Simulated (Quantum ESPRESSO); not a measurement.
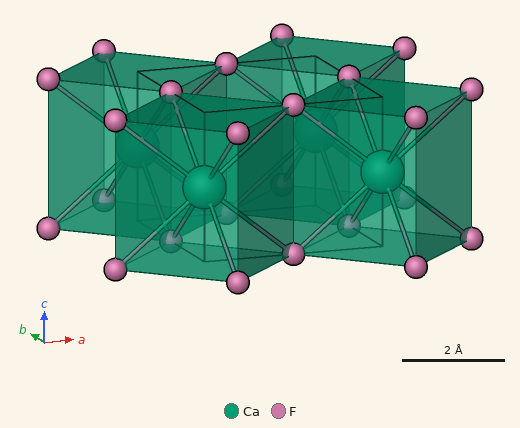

*The structure as given in the input (polyhedral view of the cell of the calculation, seen slightly off an axis; polyhedra are completed across the faces of the cell). An atom can appear more than once, as a periodic image.*

Band-structure run of CaF2 (part 1 of 3)

The run: band-structure run of CaF2 (3 atoms in the cell). Method and program: Kohn-Sham DFT of a periodic cell, r2SCAN, SG15 PBE 1.2, no spin polarisation (Quantum ESPRESSO 7.5).

The structure derives from a Materials Project entry.

### Input
```
&CONTROL
  calculation = 'scf'
  prefix = 'pwscf'
  outdir = './tmp'
  pseudo_dir = './pseudo'
  tprnfor = .true.
  tstress = .true.
  disk_io = 'low'
/
&SYSTEM
  ibrav = 0
  celldm(1) = 8
  nat = 3
  ntyp = 2
  ecutwfc = 88
  nbnd = 19
  input_dft = 'r2scan'
  occupations = 'smearing'
  smearing = 'fd'
  degauss = 0.00367493
  nosym = .true.
/
&ELECTRONS
  conv_thr = 1d-08
  electron_maxstep = 120
  mixing_beta = 0.5
/
ATOMIC_SPECIES
Ca    40.0780 Ca_ONCV_PBE-1.2.upf
F     18.9984 F_ONCV_PBE-1.2.upf
CELL_PARAMETERS alat
  0.8857082567864   0.0000000000000   0.0000000000000
  0.0000000000000   0.8857082567864   0.0000000000000
  0.0000000000000   0.0000000000000   0.7140552204718
ATOMIC_POSITIONS crystal
Ca     0.0000000000    0.0000000000    0.5000000000
F      0.5000000000    0.0000000000    0.0000000000
F      0.0000000000    0.5000000000    0.0000000000
K_POINTS automatic
5 5 7 0 0 0
```

### File bands.in
```
&CONTROL
  calculation = 'bands'
  prefix = 'pwscf'
  outdir = './tmp'
  pseudo_dir = './pseudo'
  disk_io = 'low'
  verbosity = 'high'
/
&SYSTEM
  ibrav = 0
  celldm(1) = 8
  nat = 3
  ntyp = 2
  ecutwfc = 88
  nbnd = 19
  input_dft = 'r2scan'
  occupations = 'smearing'
  smearing = 'fd'
  degauss = 0.00367493
  nosym = .true.
/
&ELECTRONS
  conv_thr = 1d-08
  electron_maxstep = 120
  mixing_beta = 0.5
  diago_full_acc = .true.
  startingwfc = 'random'
/
ATOMIC_SPECIES
Ca    40.0780 Ca_ONCV_PBE-1.2.upf
F     18.9984 F_ONCV_PBE-1.2.upf
CELL_PARAMETERS alat
  0.8857082567864   0.0000000000000   0.0000000000000
  0.0000000000000   0.8857082567864   0.0000000000000
  0.0000000000000   0.0000000000000   0.7140552204718
ATOMIC_POSITIONS crystal
Ca     0.0000000000    0.0000000000    0.5000000000
F      0.5000000000    0.0000000000    0.0000000000
F      0.0000000000    0.5000000000    0.0000000000
K_POINTS crystal
60
 0.0000000000  0.0000000000  0.0000000000 1
 0.0000000000  0.1000000000  0.0000000000 1
 0.0000000000  0.2000000000  0.0000000000 1
 0.0000000000  0.3000000000  0.0000000000 1
 0.0000000000  0.4000000000  0.0000000000 1
 0.0000000000  0.5000000000  0.0000000000 1
 0.1000000000  0.5000000000  0.0000000000 1
 0.2000000000  0.5000000000  0.0000000000 1
 0.3000000000  0.5000000000  0.0000000000 1
 0.4000000000  0.5000000000  0.0000000000 1
 0.5000000000  0.5000000000  0.0000000000 1
 0.4285714286  0.4285714286  0.0000000000 1
 0.3571428571  0.3571428571  0.0000000000 1
 0.2857142857  0.2857142857  0.0000000000 1
 0.2142857143  0.2142857143  0.0000000000 1
 0.1428571429  0.1428571429  0.0000000000 1
 0.0714285714  0.0714285714  0.0000000000 1
 0.0000000000  0.0000000000  0.0000000000 1
 0.0000000000  0.0000000000  0.0833333333 1
 0.0000000000  0.0000000000  0.1666666667 1
 0.0000000000  0.0000000000  0.2500000000 1
 0.0000000000  0.0000000000  0.3333333333 1
 0.0000000000  0.0000000000  0.4166666667 1
 0.0000000000  0.0000000000  0.5000000000 1
 0.0000000000  0.1000000000  0.5000000000 1
 0.0000000000  0.2000000000  0.5000000000 1
 0.0000000000  0.3000000000  0.5000000000 1
 0.0000000000  0.4000000000  0.5000000000 1
 0.0000000000  0.5000000000  0.5000000000 1
 0.0833333333  0.5000000000  0.5000000000 1
 0.1666666667  0.5000000000  0.5000000000 1
 0.2500000000  0.5000000000  0.5000000000 1
 0.3333333333  0.5000000000  0.5000000000 1
 0.4166666667  0.5000000000  0.5000000000 1
 0.5000000000  0.5000000000  0.5000000000 1
 0.4375000000  0.4375000000  0.5000000000 1
 0.3750000000  0.3750000000  0.5000000000 1
 0.3125000000  0.3125000000  0.5000000000 1
 0.2500000000  0.2500000000  0.5000000000 1
 0.1875000000  0.1875000000  0.5000000000 1
 0.1250000000  0.1250000000  0.5000000000 1
 0.0625000000  0.0625000000  0.5000000000 1
 0.0000000000  0.0000000000  0.5000000000 1
 0.0000000000  0.5000000000  0.0000000000 1
 0.0000000000  0.5000000000  0.0714285714 1
 0.0000000000  0.5000000000  0.1428571429 1
 0.0000000000  0.5000000000  0.2142857143 1
 0.0000000000  0.5000000000  0.2857142857 1
 0.0000000000  0.5000000000  0.3571428571 1
 0.0000000000  0.5000000000  0.4285714286 1
 0.0000000000  0.5000000000  0.5000000000 1
 0.5000000000  0.5000000000  0.0000000000 1
 0.5000000000  0.5000000000  0.0625000000 1
 0.5000000000  0.5000000000  0.1250000000 1
 0.5000000000  0.5000000000  0.1875000000 1
 0.5000000000  0.5000000000  0.2500000000 1
 0.5000000000  0.5000000000  0.3125000000 1
 0.5000000000  0.5000000000  0.3750000000 1
 0.5000000000  0.5000000000  0.4375000000 1
 0.5000000000  0.5000000000  0.5000000000 1
```

Hardware: 2 threads of Intel Xeon @ 2.50GHz (Skylake/Cascade Lake), 128 GiB of memory available, shared host.

Run as:
```bash
OMP_NUM_THREADS=1 mpirun -n 2 pw.x -nk 2 -in pw.in > pw.out
OMP_NUM_THREADS=1 mpirun -n 2 pw.x -nk 2 -in bands.in > bands.out
```

### Log
```
This program is part of the open-source Quantum ESPRESSO suite
     for quantum simulation of materials; please cite
         "P. Giannozzi et al., J. Phys.:Condens. Matter 21 395502 (2009);
         "P. Giannozzi et al., J. Phys.:Condens. Matter 29 465901 (2017);
         "P. Giannozzi et al., J. Chem. Phys. 152 154105 (2020);
          URL
     in publications or presentations arising from this work. More details at

     IMPORTANT: XC functional enforced from input :
     Exchange-correlation= R2SCAN
                           (   0   0   0   0   0 497 498)
     Any further DFT definition will be discarded
     Please, verify this is what you really want

     K-points division:     npool     =       2
     Subspace diagonalization in iterative solution of the eigenvalue problem:
     a serial algorithm will be used

     G-vector sticks info
     --------------------
     sticks:   dense  smooth     PW     G-vecs:    dense   smooth      PW
     Sum        1405    1405    405                32023    32023    4983

     Using Slab Decomposition

     bravais-lattice index     =            0
     lattice parameter (alat)  =       8.0000  a.u.
     unit-cell volume          =     286.8026 (a.u.)^3
     number of atoms/cell      =            3
     number of atomic types    =            2
     number of electrons       =        24.00
     number of Kohn-Sham states=           19
     kinetic-energy cutoff     =      88.0000  Ry
     charge density cutoff     =     352.0000  Ry
     scf convergence threshold =      1.0E-08
     mixing beta               =       0.5000
     number of iterations used =            8  plain     mixing
     Exchange-correlation= R2SCAN
                           (   0   0   0   0   0 497 498)

     celldm(1)=   8.000000  celldm(2)=   0.000000  celldm(3)=   0.000000
     celldm(4)=   0.000000  celldm(5)=   0.000000  celldm(6)=   0.000000

     crystal axes: (cart. coord. in units of alat)
               a(1) = (   0.885708   0.000000   0.000000 )
               a(2) = (   0.000000   0.885708   0.000000 )
               a(3) = (   0.000000   0.000000   0.714055 )

     reciprocal axes: (cart. coord. in units 2 pi/alat)
               b(1) = (  1.129040  0.000000  0.000000 )
               b(2) = (  0.000000  1.129040  0.000000 )
               b(3) = (  0.000000  0.000000  1.400452 )

     PseudoPot. # 1 for Ca read from file:
     Ca_ONCV_PBE-1.2.upf
     Pseudo is Norm-conserving, Zval = 10.0
     Generated using ONCVPSP code by D. R. Hamann
     Using radial grid of  602 points,  6 beta functions with:
                l(1) =   0
                l(2) =   0
                l(3) =   1
                l(4) =   1
                l(5) =   2
                l(6) =   2

     PseudoPot. # 2 for F  read from file:
     F_ONCV_PBE-1.2.upf
     Pseudo is Norm-conserving, Zval =  7.0
     Generated using ONCVPSP code by D. R. Hamann
     Using radial grid of  602 points,  4 beta functions with:
                l(1) =   0
                l(2) =   0
                l(3) =   1
                l(4) =   1

     atomic species   valence    mass     pseudopotential
     Ca               10.00    40.07800     Ca( 1.00)
     F                 7.00    18.99840     F ( 1.00)

     No symmetry found

   Cartesian axes

     site n.     atom                  positions (alat units)
         1        Ca     tau(   1) = (   0.0000000   0.0000000   0.3570276  )
         2        F      tau(   2) = (   0.4428541   0.0000000   0.0000000  )
         3        F      tau(   3) = (   0.0000000   0.4428541   0.0000000  )

     number of k points=    88  Fermi-Dirac smearing, width (Ry)=  0.0037
                       cart. coord. in units 2pi/alat
        k(    1) = (   0.0000000   0.0000000   0.0000000), wk =   0.0114286
        k(    2) = (   0.0000000   0.0000000   0.2000646), wk =   0.0228571
        k(    3) = (   0.0000000   0.0000000   0.4001291), wk =   0.0228571
        k(    4) = (   0.0000000   0.0000000   0.6001937), wk =   0.0228571
        k(    5) = (   0.0000000   0.2258080   0.0000000), wk =   0.0228571
        k(    6) = (   0.0000000   0.2258080   0.2000646), wk =   0.0228571
        k(    7) = (   0.0000000   0.2258080   0.4001291), wk =   0.0228571
        k(    8) = (   0.0000000   0.2258080   0.6001937), wk =   0.0228571
        k(    9) = (   0.0000000   0.2258080  -0.6001937), wk =   0.0228571
        k(   10) = (   0.0000000   0.2258080  -0.4001291), wk =   0.0228571
        k(   11) = (   0.0000000   0.2258080  -0.2000646), wk =   0.0228571
        k(   12) = (   0.0000000   0.4516160   0.0000000), wk =   0.0228571
        k(   13) = (   0.0000000   0.4516160   0.2000646), wk =   0.0228571
        k(   14) = (   0.0000000   0.4516160   0.4001291), wk =   0.0228571
        k(   15) = (   0.0000000   0.4516160   0.6001937), wk =   0.0228571
        k(   16) = (   0.0000000   0.4516160  -0.6001937), wk =   0.0228571
        k(   17) = (   0.0000000   0.4516160  -0.4001291), wk =   0.0228571
        k(   18) = (   0.0000000   0.4516160  -0.2000646), wk =   0.0228571
        k(   19) = (   0.2258080   0.0000000   0.0000000), wk =   0.0228571
        k(   20) = (   0.2258080   0.0000000   0.2000646), wk =   0.0228571
        k(   21) = (   0.2258080   0.0000000   0.4001291), wk =   0.0228571
        k(   22) = (   0.2258080   0.0000000   0.6001937), wk =   0.0228571
        k(   23) = (   0.2258080   0.0000000  -0.6001937), wk =   0.0228571
        k(   24) = (   0.2258080   0.0000000  -0.4001291), wk =   0.0228571
        k(   25) = (   0.2258080   0.0000000  -0.2000646), wk =   0.0228571
        k(   26) = (   0.2258080   0.2258080   0.0000000), wk =   0.0228571
        k(   27) = (   0.2258080   0.2258080   0.2000646), wk =   0.0228571
        k(   28) = (   0.2258080   0.2258080   0.4001291), wk =   0.0228571
        k(   29) = (   0.2258080   0.2258080   0.6001937), wk =   0.0228571
        k(   30) = (   0.2258080   0.2258080  -0.6001937), wk =   0.0228571
        k(   31) = (   0.2258080   0.2258080  -0.4001291), wk =   0.0228571
        k(   32) = (   0.2258080   0.2258080  -0.2000646), wk =   0.0228571
        k(   33) = (   0.2258080   0.4516160   0.0000000), wk =   0.0228571
        k(   34) = (   0.2258080   0.4516160   0.2000646), wk =   0.0228571
        k(   35) = (   0.2258080   0.4516160   0.4001291), wk =   0.0228571
        k(   36) = (   0.2258080   0.4516160   0.6001937), wk =   0.0228571
        k(   37) = (   0.2258080   0.4516160  -0.6001937), wk =   0.0228571
        k(   38) = (   0.2258080   0.4516160  -0.4001291), wk =   0.0228571
        k(   39) = (   0.2258080   0.4516160  -0.2000646), wk =   0.0228571
        k(   40) = (   0.2258080  -0.4516160   0.0000000), wk =   0.0228571
        k(   41) = (   0.2258080  -0.4516160   0.2000646), wk =   0.0228571
        k(   42) = (   0.2258080  -0.4516160   0.4001291), wk =   0.0228571
        k(   43) = (   0.2258080  -0.4516160   0.6001937), wk =   0.0228571
        k(   44) = (   0.2258080  -0.4516160  -0.6001937), wk =   0.0228571
        k(   45) = (   0.2258080  -0.4516160  -0.4001291), wk =   0.0228571
        k(   46) = (   0.2258080  -0.4516160  -0.2000646), wk =   0.0228571
        k(   47) = (   0.2258080  -0.2258080   0.0000000), wk =   0.0228571
        k(   48) = (   0.2258080  -0.2258080   0.2000646), wk =   0.0228571
        k(   49) = (   0.2258080  -0.2258080   0.4001291), wk =   0.0228571
        k(   50) = (   0.2258080  -0.2258080   0.6001937), wk =   0.0228571
        k(   51) = (   0.2258080  -0.2258080  -0.6001937), wk =   0.0228571
        k(   52) = (   0.2258080  -0.2258080  -0.4001291), wk =   0.0228571
        k(   53) = (   0.2258080  -0.2258080  -0.2000646), wk =   0.0228571
        k(   54) = (   0.4516160   0.0000000   0.0000000), wk =   0.0228571
        k(   55) = (   0.4516160   0.0000000   0.2000646), wk =   0.0228571
        k(   56) = (   0.4516160   0.0000000   0.4001291), wk =   0.0228571
        k(   57) = (   0.4516160   0.0000000   0.6001937), wk =   0.0228571
        k(   58) = (   0.4516160   0.0000000  -0.6001937), wk =   0.0228571
        k(   59) = (   0.4516160   0.0000000  -0.4001291), wk =   0.0228571
        k(   60) = (   0.4516160   0.0000000  -0.2000646), wk =   0.0228571
        k(   61) = (   0.4516160   0.2258080   0.0000000), wk =   0.0228571
        k(   62) = (   0.4516160   0.2258080   0.2000646), wk =   0.0228571
        k(   63) = (   0.4516160   0.2258080   0.4001291), wk =   0.0228571
        k(   64) = (   0.4516160   0.2258080   0.6001937), wk =   0.0228571
        k(   65) = (   0.4516160   0.2258080  -0.6001937), wk =   0.0228571
        k(   66) = (   0.4516160   0.2258080  -0.4001291), wk =   0.0228571
        k(   67) = (   0.4516160   0.2258080  -0.2000646), wk =   0.0228571
        k(   68) = (   0.4516160   0.4516160   0.0000000), wk =   0.0228571
        k(   69) = (   0.4516160   0.4516160   0.2000646), wk =   0.0228571
        k(   70) = (   0.4516160   0.4516160   0.4001291), wk =   0.0228571
        k(   71) = (   0.4516160   0.4516160   0.6001937), wk =   0.0228571
        k(   72) = (   0.4516160   0.4516160  -0.6001937), wk =   0.0228571
        k(   73) = (   0.4516160   0.4516160  -0.4001291), wk =   0.0228571
        k(   74) = (   0.4516160   0.4516160  -0.2000646), wk =   0.0228571
        k(   75) = (   0.4516160  -0.4516160   0.0000000), wk =   0.0228571
        k(   76) = (   0.4516160  -0.4516160   0.2000646), wk =   0.0228571
        k(   77) = (   0.4516160  -0.4516160   0.4001291), wk =   0.0228571
        k(   78) = (   0.4516160  -0.4516160   0.6001937), wk =   0.0228571
        k(   79) = (   0.4516160  -0.4516160  -0.6001937), wk =   0.0228571
        k(   80) = (   0.4516160  -0.4516160  -0.4001291), wk =   0.0228571
        k(   81) = (   0.4516160  -0.4516160  -0.2000646), wk =   0.0228571
        k(   82) = (   0.4516160  -0.2258080   0.0000000), wk =   0.0228571
        k(   83) = (   0.4516160  -0.2258080   0.2000646), wk =   0.0228571
        k(   84) = (   0.4516160  -0.2258080   0.4001291), wk =   0.0228571
        k(   85) = (   0.4516160  -0.2258080   0.6001937), wk =   0.0228571
        k(   86) = (   0.4516160  -0.2258080  -0.6001937), wk =   0.0228571
        k(   87) = (   0.4516160  -0.2258080  -0.4001291), wk =   0.0228571
        k(   88) = (   0.4516160  -0.2258080  -0.2000646), wk =   0.0228571

     Dense  grid:    32023 G-vectors     FFT dimensions: (  45,  45,  36)

     WARNING: libxc functional with ID  497 depends
      on external parameters: check the user_guide of
      QE if you need to modify them or to check their
      default values.

     WARNING: libxc functional with ID  498 depends
      on external parameters: check the user_guide of
      QE if you need to modify them or to check their
      default values.

     Initial potential from superposition of free atoms

     starting charge      23.7954, renormalised to      24.0000
     Starting wfcs are random

     Self-consistent Calculation

     iteration #  1     ecut=    88.00 Ry     beta= 0.50
     Davidson diagonalization with overlap
     ethr =  1.00E-02,  avg # of iterations = 10.1

     total energy              =    -169.90135811 Ry
     estimated scf accuracy    <      39.01264402 Ry

     iteration #  2     ecut=    88.00 Ry     beta= 0.50
     Davidson diagonalization with overlap
     ethr =  1.00E-02,  avg # of iterations =  1.0

     total energy              =    -169.94005289 Ry
     estimated scf accuracy    <       8.64231701 Ry

     iteration #  3     ecut=    88.00 Ry     beta= 0.50
     Davidson diagonalization with overlap
     ethr =  1.00E-02,  avg # of iterations =  1.0

     total energy              =    -169.94423226 Ry
     estimated scf accuracy    <       0.15239889 Ry

     iteration #  4     ecut=    88.00 Ry     beta= 0.50
     Davidson diagonalization with overlap
     ethr =  6.35E-04,  avg # of iterations =  1.0

     total energy              =    -169.94492930 Ry
     estimated scf accuracy    <       0.00046874 Ry

     iteration #  5     ecut=    88.00 Ry     beta= 0.50
     Davidson diagonalization with overlap
     ethr =  1.95E-06,  avg # of iterations =  5.1

     total energy              =    -169.94494423 Ry
     estimated scf accuracy    <       0.00019661 Ry

     iteration #  6     ecut=    88.00 Ry     beta= 0.50
     Davidson diagonalization with overlap
     ethr =  8.19E-07,  avg # of iterations =  1.0

     total energy              =    -169.94494746 Ry
     estimated scf accuracy    <       0.00000258 Ry

     iteration #  7     ecut=    88.00 Ry     beta= 0.50
     Davidson diagonalization with overlap
     ethr =  1.07E-08,  avg # of iterations =  1.2

     total energy              =    -169.94494754 Ry
     estimated scf accuracy    <       0.00000049 Ry

     iteration #  8     ecut=    88.00 Ry     beta= 0.50
     Davidson diagonalization with overlap
     ethr =  2.03E-09,  avg # of iterations =  1.0

     total energy              =    -169.94494755 Ry
     estimated scf accuracy    <       0.00000001 Ry

     iteration #  9     ecut=    88.00 Ry     beta= 0.50
     Davidson diagonalization with overlap
     ethr =  6.03E-11,  avg # of iterations =  1.4

     End of self-consistent calculation

          k = 0.0000 0.0000 0.0000 (  4013 PWs)   bands (ev):

   -35.8397 -18.6475 -18.0342 -15.7476 -15.7476 -15.5043   0.8248   0.8248
     1.6926   2.0748   2.5686   2.5686   9.0983  10.4108  11.8182  12.4781
    13.3592  13.3592  19.5622

          k = 0.0000 0.0000 0.2001 (  4005 PWs)   bands (ev):

   -35.8195 -18.7387 -18.0090 -15.7222 -15.7222 -15.4950   0.7136   0.7136
     1.3089   1.7761   2.5706   2.5706   9.6881  11.0726  12.2082  12.5721
    13.4782  13.4782  19.7329

          k = 0.0000 0.0000 0.4001 (  4017 PWs)   bands (ev):

   -35.7736 -18.9461 -17.9517 -15.6643 -15.6643 -15.4639   0.4567   0.4567
     0.5609   1.1708   2.5911   2.5911  11.0799  12.7944  12.8365  13.0135
    13.7524  13.7524  19.9032

          k = 0.0000 0.0000 0.6002 (  3977 PWs)   bands (ev):

   -35.7363 -19.1142 -17.9050 -15.6171 -15.6171 -15.4302   0.0379   0.2473
     0.2473   0.7349   2.6192   2.6192  12.3391  12.9855  13.6035  13.9834
    13.9834  15.2966  18.1136

          k = 0.0000 0.2258 0.0000 (  4023 PWs)   bands (ev):

   -35.8349 -18.6835 -18.1770 -15.7432 -15.5351 -15.4971   0.7531   0.9444
     1.6622   1.9916   2.2204   2.3662   9.4887  11.0174  12.0846  12.4626
    13.3820  13.6841  18.2061

          k = 0.0000 0.2258 0.2001 (  4013 PWs)   bands (ev):

   -35.8150 -18.7312 -18.1491 -15.7180 -15.6367 -15.4347   0.6818   0.8366
     1.3540   1.7220   2.2833   2.3733  10.0517  11.5539  12.3441  12.4993
    13.4973  13.7574  18.2745

          k = 0.0000 0.2258 0.4001 (  3997 PWs)   bands (ev):

   -35.7699 -18.8657 -18.0662 -15.7008 -15.6608 -15.4443   0.4889   0.5827
     0.7679   1.2071   2.3745   2.4105  11.3915  12.5923  12.6829  13.0818
    13.7443  14.0756  18.4086

          k = 0.0000 0.2258 0.6002 (  3990 PWs)   bands (ev):

   -35.7332 -18.9918 -17.9861 -15.6766 -15.6142 -15.5163   0.1907   0.3732
     0.5215   0.8093   2.4367   2.4552  12.5799  12.6757  13.2121  13.6255
    13.9325  15.6629  17.9238

          k = 0.0000 0.2258-0.6002 (  3990 PWs)   bands (ev):

   -35.7332 -18.9918 -17.9861 -15.6766 -15.6142 -15.5163   0.1907   0.3732
     0.5215   0.8093   2.4367   2.4552  12.5799  12.6757  13.2121  13.6255
    13.9325  15.6629  17.9238

          k = 0.0000 0.2258-0.4001 (  3997 PWs)   bands (ev):

   -35.7699 -18.8657 -18.0662 -15.7008 -15.6608 -15.4443   0.4889   0.5827
     0.7679   1.2071   2.3745   2.4105  11.3915  12.5923  12.6829  13.0818
    13.7443  14.0756  18.4086

          k = 0.0000 0.2258-0.2001 (  4013 PWs)   bands (ev):

   -35.8150 -18.7312 -18.1491 -15.7180 -15.6367 -15.4347   0.6818   0.8366
     1.3540   1.7220   2.2833   2.3733  10.0517  11.5539  12.3441  12.4993
    13.4973  13.7574  18.2745
```

The r2SCAN band structure behind this (3 atoms in its input) took 4.1 min (wall time) on 2 MPI ranks of Intel Xeon Platinum 8259CL (Skylake/Cascade Lake). The machine was shared with other jobs, which can slow a run.
